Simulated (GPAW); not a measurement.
Input of the run:

```python
import numpy as np
from ase import Atoms
from ase.dft.bandgap import bandgap
from ase.io import write
from ase.units import GPa
from gpaw import GPAW, PW, setup_paths
from gpaw.spinorbit import soc_eigenstates

setup_paths.insert(0, '.')

atoms = Atoms(['Au', 'Sn', 'Sn', 'Pd'],
              cell=[[4.1630177513, 0.0, 0.0],
                    [-2.0815088756, 3.605279129, 0.0],
                    [0.0, 0.0, 5.69829688]],
              scaled_positions=[[0.0, 0.0, 0.5],
                                [0.6666666667, 0.3333333333, 0.76453037],
                                [0.3333333333, 0.6666666667, 0.23546963],
                                [0.0, 0.0, 0.0]],
              pbc=True)

calc = GPAW(mode=PW(600),
            xc='PBEsol',
            kpts={'size': (7, 7, 5), 'gamma': True},
            occupations={'name': 'fermi-dirac', 'width': 0.05},
            nbands=46,
            convergence={'density': 1e-05, 'energy': 1e-05},
            maxiter=150,
            txt='gpaw.txt')
atoms.calc = calc
energy = atoms.get_potential_energy()
forces = atoms.get_forces()
stress = atoms.get_stress()
calc.write('gs.gpw')
write('result.traj', atoms)
print(f'Energy: {energy:.6f} eV')
print('Forces (eV/A):')
print(forces.round(4))
print('Stress (GPa):', (stress / GPa).round(3))
print('Fermi level:', round(calc.get_fermi_level(), 4), 'eV')
print(f'Gap: {bandgap(calc)[0]:.4f} eV, direct: {bandgap(calc, direct=True)[0]:.4f} eV')

path = atoms.cell.bandpath('GMKGALHA,LM,KH', npoints=80, eps=1e-4)
bs_calc = calc.fixed_density(kpts=path, symmetry='off', nbands=67,
                             convergence={'bands': 'CBM+6.0', 'eigenstates': 1e-6}, txt='bands.txt')
bs = bs_calc.band_structure()
bs.write('bs.json')
print(f'Gap on the path: {bandgap(bs_calc)[0]:.4f} eV')

soc = soc_eigenstates(bs_calc, theta=90, phi=45)
np.savetxt('soc_bands.dat', soc.eigenvalues(), fmt='%.4f')
mesh = soc_eigenstates('gs.gpw', theta=90, phi=45)
np.savetxt('soc_mesh.dat', mesh.eigenvalues(), fmt='%.4f')
print('Fermi level with spin-orbit coupling:', round(mesh.fermi_level, 4), 'eV')
```

System: PdAuSn2, space group P-3m1 (No. 164), 4 atoms in the cell.

Method: PBEsol, PAW data sets generated in the run's folder for this functional, spin-orbit coupling, no magnetisation, 7×7×5 k mesh, 600 eV cutoff, Fermi-Dirac smearing of 0.05 eV (GPAW 26.7.0).

What will the band structure look like? The path is Γ–M–K–Γ–A–L–H–A|L–M|K–H.

A metal: 8 spinor bands cross the Fermi level along this path (the two partners of a degenerate pair count as two). Bands cross the Fermi level on every line of the path. At Γ the nearest levels lie 0.39 eV below and 1.25 eV above the Fermi level.

Spin-orbit coupling was added after a scalar SCF, so levels and gaps hold it while energy, forces, pressure and moments don't. This program's spin-orbit splittings come out too wide for heavy elements. The cell comes from a database of computed structures, and whether it is the stable form of this composition wasn't checked. Bands are joined in order of energy, so crossings between the computed points show as kinks or gaps.

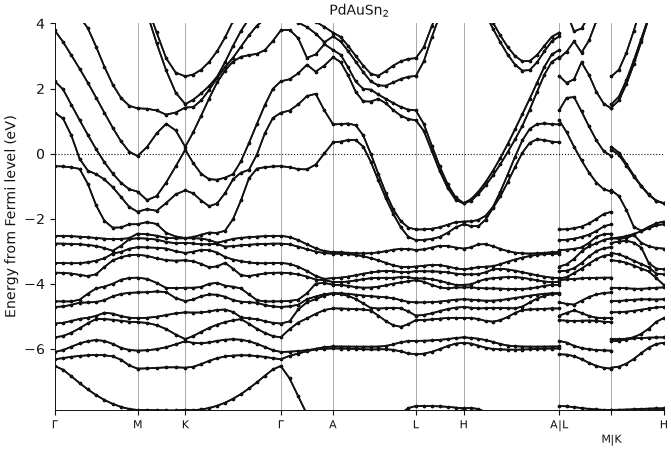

Band structure. Energies are counted from the Fermi level.

The PBEsol band structure behind this (4 atoms in its input) took 3 min (wall time) on one thread of Intel Xeon 6975P-C (Granite Rapids). The host was shared with other jobs, which can slow a run.
